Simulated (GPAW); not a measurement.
# Dielectric function of GaN

GaN (space group F4̄3m, No. 216); a = 4.507 Å. GPAW computed the response with RPBE, with local fields in the random-phase approximation (RPA), on a mesh of 16 × 16 × 16 k-points, with Lorentzian lines of 0.20 eV full width, widened afterwards by a Gaussian of 0.45 eV to dampen the ripples of the k-mesh.

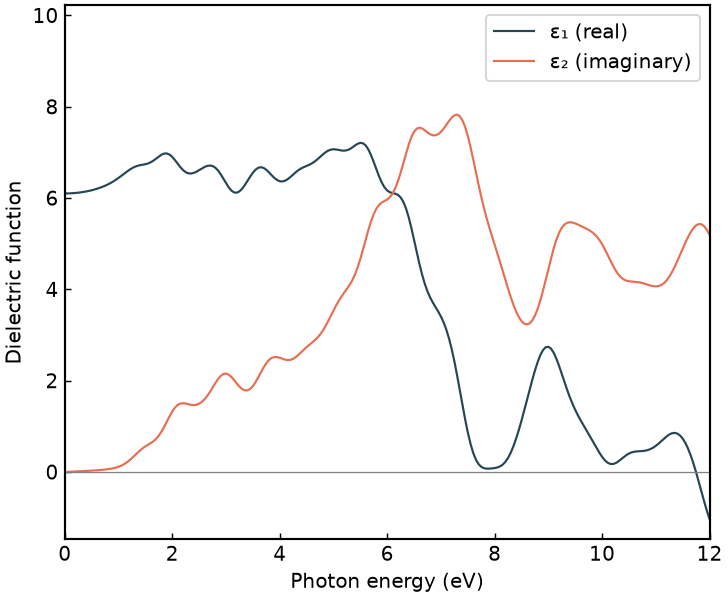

**What refractive index does the plot give for light well below the gap?** √6.09 = 2.47.

**At which photon energy is ε₂ largest?** At 7.3 eV.

Small bumps, above all near the onset, can be left over from the k-mesh. The attraction between electron and hole is left out; it would move strength to lower energies. The gap of RPBE is as a rule too small: direct transitions that show just above it here may need more energy in the real crystal.

Measured cost of this study's runs, whether or not they are used above (GPAW, RPBE, GaN, 2 atoms, cutoff 400 eV), all on 1 thread of Intel Xeon Platinum 8375C at 2.90GHz (Ice Lake), shared host:

| run | k-mesh | local-field cutoff | wall time |
| --- | --- | --- | --- |
| SCF | 9×9×9 | – | 3.1 s |
| states at fixed density | 16×16×16 | – | 13 s |
| dielectric function | 16×16×16 | 50 eV | 3.4 s |

Each time is that of one step. Some steps read the files of earlier runs, which need not all be listed here.
